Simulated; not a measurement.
TiSe$_{2}$: single-point calculation

The run: single-point calculation of TiSe$_{2}$ (3 atoms in the cell). Method and program: DFT, PBEsol, all-electron LAPW, scalar-relativistic; levels and slopes on a fine mesh, independent-particle optical spectra, no spin polarisation.

The structure derives from an entry of the Crystallography Open Database. Figures and captions count atoms from 1; the log counts them from 0 in places.

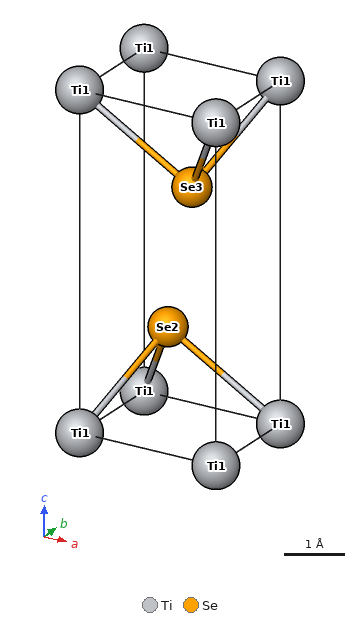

The structure (ball-and-stick view of the cell of the calculation, seen slightly off an axis; atoms are numbered from 1 in the order of the input). An atom can appear more than once, as a periodic image. Near neighbours in the periodic cell (some may lie outside the picture): Ti has 6 Se at 2.53 Å; Se has 3 Ti at 2.53 Å.

## Input file
```yaml
crystal:
  lattice:
    - [3.47346294777, 0.0, 0.0]
    - [-1.73673147388, 3.00810715188, 0.0]
    - [0.0, 0.0, 5.94514110182]
  atoms:
    - { symbol: Ti, position: [0.0, 0.0, 0.0] }
    - { symbol: Se, position: [0.333333333333, 0.666666666667, 0.260209276762] }
    - { symbol: Se, position: [0.666666666667, 0.333333333333, 0.739790723238] }
kpoints:
  mp_grid: { grid: [12, 12, 6] }
scf:
  occupations: { method: fermi_dirac, width: 0.05 }
hamiltonian:
  xc: pbesol
  pseudopotentials: { kind: all_electron, lapw: { basis_error: 0.001 } }
output:
  forces: true
  stress: true
  eigenvalues: true
  eigenstates:
    nscf_kmesh: { grid: [14, 14, 8] }
    de_dk: true
    e_range: [-14, 14]
  optics:
    e_range: [0, 25]
    de: 0.2
    sigma: 0.2
    bands: { spectra_wanted_up_to: 25 }
    nscf_kmesh: { grid: [14, 14, 8] }
    drude_damping: 0.05
checkpoint:
  write: ck
  write_wavefunctions: false
```

Run on 2 threads of Arm Neoverse V1, 24 GiB of memory available, shared host.

Command:
```bash
dft run input.yaml --threads 2 --pin off --max-ram 6144MiB --backend cpu --events-out ev --progress --plain --runs-dir out
```

## Output
```
LAPW: plane waves up to 8.495 Å⁻¹, error target 1.0e-3 eV per atom; small_component_spin mean_spin; Ti in spheres of 1.271 Å, 12 of its electrons in bands, Dirac shells []; Se in spheres of 1.262 Å, 24 of its electrons in bands, Dirac shells [] (how accurate: hamiltonian.pseudopotentials.lapw.basis_error, Limitations)
Engine: dft, aarch64-unknown-linux-gnu
Pseudopotentials: kind: all_electron
Pseudopotential: Ti, LAPW, valence charge 12, lapw/all_electron/scalar/gaussian/Ti, Koelling and Harmon's equation, gaussian nucleus
Pseudopotential: Se, LAPW, valence charge 24, lapw/all_electron/scalar/gaussian/Se, Koelling and Harmon's equation, gaussian nucleus
Functional definition: PBEsol
  exchange = pbesol_x
  correlation = pbesol_c
Crystal: 3 atoms, lattice volume = 62.118 Å³
Basis set: ecut = 274.9378682753334 eV, 653 PW (Γ), exchange–correlation at level 2
Bands: 36, of which v1, the nominal top of the filled ones, is band 30 counted from 1 (29 counted from 0)
Symmetry: 12 space group operations
Space group: P-3m1 (ITA 164), of the structure as read, at distance tolerance 4.0e-5 Å
k-points: 100 of 864
Non-local potential: Ti, projectors of the file, none
Non-local potential: Se, projectors of the file, none
Initial density: superposition of atomic densities (chi_scale 0.1, normalization cell, long waves kept (reshape's long-wave potential 0.10 eV rms))
Initial wavefunctions: plane waves of lowest kinetic energy (no species holds an atomic orbital)
Functional: x = pbesol(κ = 0.804, μ = 0.12345679012345678), c = pbesol(β = 0.046)
iter 1 solved again at ethr=1.53e-3 eV; its pass at ethr=1.00e-1 eV (dr2=9.16e-1 eV) is discarded
SCF iter   1: F=—  HF=-155373.045276 eV  |F-HF|=—  |Δ(HF+E_count)|=         —  Δρ=3.11e-2  dr2=9.17e-1  ethr=1.53e-3  ⟨swp⟩=2.0  Hψ=23489  notcnv=0
preconditioner: auto → LDOS  [metal: Δε(μ)=0.056 eV  Ē_g=8.438 eV  σ=0.050 eV  W_gap=0.27  n_scr=22 (ndim 8)  ℏωp=18.8 eV  f_vac=0.029  D(μ)=0.59/eV (n_scr^D=2)  β→1.0]
SCF iter   2: F=—  HF=-155373.126452 eV  |F-HF|=—  |Δ(HF+E_count)|=   8.12e-2  Δρ=2.63e-2  dr2=7.68e-1  ethr=1.53e-3  ⟨swp⟩=3.1  Hψ=12679  notcnv=0  defer=1
iter 3 solved again at ethr=5.78e-5 eV; its pass at ethr=1.28e-3 eV (dr2=3.47e-2 eV) is discarded
SCF iter   3: F=—  HF=-155372.638996 eV  |F-HF|=—  |Δ(HF+E_count)|=   4.87e-1  Δρ=5.57e-3  dr2=3.47e-2  ethr=5.78e-5  ⟨swp⟩=2.0  Hψ=19465  notcnv=0
SCF iter   4: F=—  HF=-155372.634147 eV  |F-HF|=—  |Δ(HF+E_count)|=         —  Δρ=2.22e-3  dr2=1.61e-2  ethr=5.78e-5  ⟨swp⟩=2.0  Hψ=11392  notcnv=0
the basis was enlarged: its passes take 138.1 KiB over the memory plan, 2 of 2 planned eigensolver slots
SCF iter   5: F=—  HF=-155372.631123 eV  |F-HF|=—  |Δ(HF+E_count)|=   3.02e-3  Δρ=2.47e-4  dr2=4.61e-5  ethr=2.68e-5  ⟨swp⟩=2.0  Hψ=10985  notcnv=0
SCF iter   6: F=—  HF=-155372.631128 eV  |F-HF|=—  |Δ(HF+E_count)|=   5.22e-6  Δρ=4.46e-5  dr2=1.21e-6  ethr=7.68e-8  ⟨swp⟩=2.9  Hψ=11122  notcnv=0
SCF iter   7: F=—  HF=-155372.631127 eV  |F-HF|=—  |Δ(HF+E_count)|=   6.96e-7  Δρ=1.73e-5  dr2=1.16e-7  ethr=2.02e-9  ⟨swp⟩=2.1  Hψ=10946  notcnv=0
SCF iter   8: F=—  HF=-155372.631127 eV  |F-HF|=—  |Δ(HF+E_count)|=   5.07e-8  Δρ=2.59e-6  dr2=1.89e-9  ethr=1.94e-10  ⟨swp⟩=2.6  Hψ=11059  notcnv=0
SCF iter   9: F=—  HF=-155372.631127 eV  |F-HF|=—  |Δ(HF+E_count)|=   2.21e-9  Δρ=5.11e-7  dr2=8.88e-11  ethr=4.93e-12 (applied; sched 3.15e-12)  ⟨swp⟩=2.6  Hψ=11046  notcnv=0
SCF iter  10: F=-155372.631127 eV  HF=-155372.631127 eV  |F-HF|=2.62e-10  |Δ(HF+E_count)|=  2.62e-10  Δρ=5.12e-8  dr2=1.77e-12  ethr=4.80e-12 (applied; sched 1.00e-12)  ⟨swp⟩=2.0  Hψ=10935  notcnv=0
SCF 1 converged in 10 iterations: F = -155372.631127 eV  dr2 = 1.77e-12
```

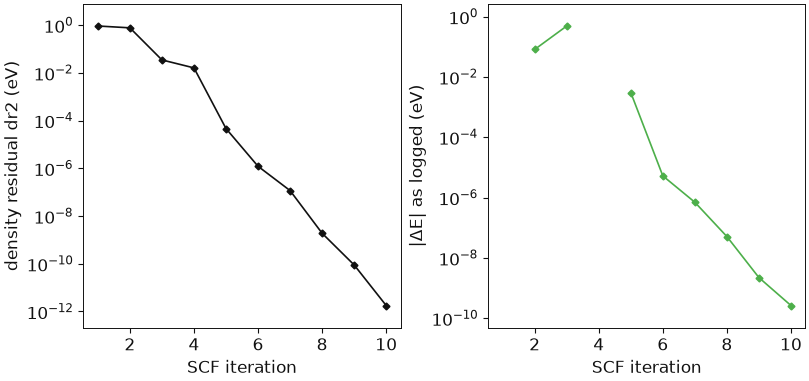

Convergence of the self-consistent field: density residual dr2 and size of the energy change against the SCF iteration. The residual falls at every step.

```
NSCF: frozen V_eff on 168 k-points
the basis was enlarged: its passes take 4.6 MiB over the memory plan, 2 of 2 planned eigensolver slots
NSCF: frozen V_eff on 168 k-points
SCF converged after 10 iterations
Free energy (F): -155372.631127 eV
Harris-Foulkes:  -155372.631127 eV  (|F-HF|=2.62e-10)
Internal energy: -155372.623501 eV  (E = F + TS)
E sigma→0 (E₀):  -155372.627314 eV
Entropy (-TS):   -0.007626 eV (-2.542 meV/atom)
Fermi energy:    10.790952 eV
--- Per-component energies (eV) ---
  E_band       = -3291.947579
  E_kinetic    = 158712.404946
  E_xc         = -5822.709014
  E_electrostatic = -308262.319433  (all electrons and nuclei)
  E_smearing   = -0.007626  (= −TS)
  E_closure    = 0.000000  (closes the sum)
  E_atoms      = -155354.288798  (free atoms, spherical and without spin; not in F)
  Σ components = -155372.631127   (vs F -155372.631127, Δ=0.00e0)
  Basis errors (estimates in eV, not in F): energy 3.9e-4 per atom: plane waves 3.4e-4 (1.9e-4 summed), levels above the bands 8.4e-55, relativity 2.9e-8, radial functions 4.6e-5, core shells 1.0e-6; eigenvalues (radial functions only) 1.3e-6; not estimated: angular momenta, meshes, grids; target (lapw.basis_error) 1.0e-3; muffin-tin radii Ti 1.271 Å, Se 1.262 Å
--- Forces (eV/Å), atoms counted from 1 ---
  atom   1  Ti    -0.00000000     0.00000000     0.00000000
  atom   2  Se     0.00000000    -0.00000000     0.00032823
  atom   3  Se    -0.00000000     0.00000000    -0.00032823
  max |Σ_I F_I| component: 2.31e-18 eV/Å
--- Stress (GPa, compression-positive) ---
       -0.002267       0.000000       0.000000
        0.000000      -0.002267       0.000000
        0.000000       0.000000      -0.020387
  P = ⅓ Tr σ = -0.0083 GPa (-0.083 kbar)
--- Band table (eV; the first three rows and the last of 100) ---
  k-point 0: bands = ["-196.4612", "-196.4612", "-136.1298", "-136.1298", "-136.1298", "-136.1298", "-136.1198", "-136.1198", "-46.4117", "-36.5707", "-36.5707", "-36.5707", "-36.5707", "-36.5622", "-36.5622", "-36.5615", "-36.5615", "-36.5574", "-36.5568", "-22.7629", "-22.7396", "-22.7396", "-3.3804", "-1.8401", "5.1581", "8.5754", "8.5754", "11.0483", "11.3276", "11.3276", "11.3746", "11.4543", "11.4543", "14.2438", "14.2438", "16.5270"]
  k-point 1: bands = ["-196.4612", "-196.4612", "-136.1298", "-136.1298", "-136.1298", "-136.1298", "-136.1198", "-136.1198", "-46.4117", "-36.5709", "-36.5709", "-36.5705", "-36.5705", "-36.5621", "-36.5621", "-36.5616", "-36.5616", "-36.5573", "-36.5568", "-22.7629", "-22.7396", "-22.7396", "-3.3056", "-1.9713", "5.4446", "8.5911", "8.5911", "10.1543", "11.3199", "11.3199", "11.3883", "11.3883", "11.8078", "14.3427", "14.3427", "16.6271"]
  k-point 2: bands = ["-196.4612", "-196.4612", "-136.1298", "-136.1298", "-136.1298", "-136.1298", "-136.1198", "-136.1198", "-46.4117", "-36.5711", "-36.5711", "-36.5703", "-36.5703", "-36.5620", "-36.5620", "-36.5617", "-36.5617", "-36.5572", "-36.5570", "-22.7630", "-22.7396", "-22.7396", "-3.0979", "-2.2856", "6.2075", "8.6235", "8.6235", "8.8815", "11.2500", "11.2500", "11.3182", "11.3182", "12.0269", "14.5367", "14.5367", "16.8878"]
  k-point 99: bands = ["-196.4612", "-196.4612", "-136.1298", "-136.1298", "-136.1298", "-136.1298", "-136.1198", "-136.1198", "-46.4012", "-36.5705", "-36.5697", "-36.5697", "-36.5686", "-36.5621", "-36.5621", "-36.5619", "-36.5615", "-36.5558", "-36.5558", "-22.8162", "-22.8162", "-22.7339", "-1.4329", "-1.4329", "6.3438", "6.3438", "6.9144", "7.4653", "8.6795", "8.6795", "12.0657", "12.1019", "12.1019", "14.4362", "14.4362", "17.7919"]
--- Fermi surface from the table of eigenstates, both spin states counted (twice the sheets' area in a run without spin) ---
  How far the three rows differ hints at the mesh's error and does not bound it.
  reading                E - E_F (eV)   area (Å⁻²)  resistivity times mean free path along x, y, z (Ω·m²), under one mean free path over the surface
  by tetrahedra                0.0282        9.405  2.5326e-15  2.5326e-15  7.5079e-15
  by the states' slopes        0.0113        9.761  2.6576e-15  2.6576e-15  4.8719e-15
  on every second point        0.0414        4.736  4.8131e-15  4.8131e-15  2.0320e-14
```

## Results in brief

```csv
quantity,value
outcome,converged
space group (tolerance 0.01 Å),P-3m1 (164)
electrons in bands (core shells apart),60
free energy,−155372.6311 eV
Fermi energy,10.791 eV
pressure,−0.01 GPa
largest force (length of the vector),under 0.001 eV/Å
wall time,3.2 min (CPU time 6.5 min)
peak memory,0.92 GiB
```

Warnings of the run: the optical spectrum is taken on partly filled bands.
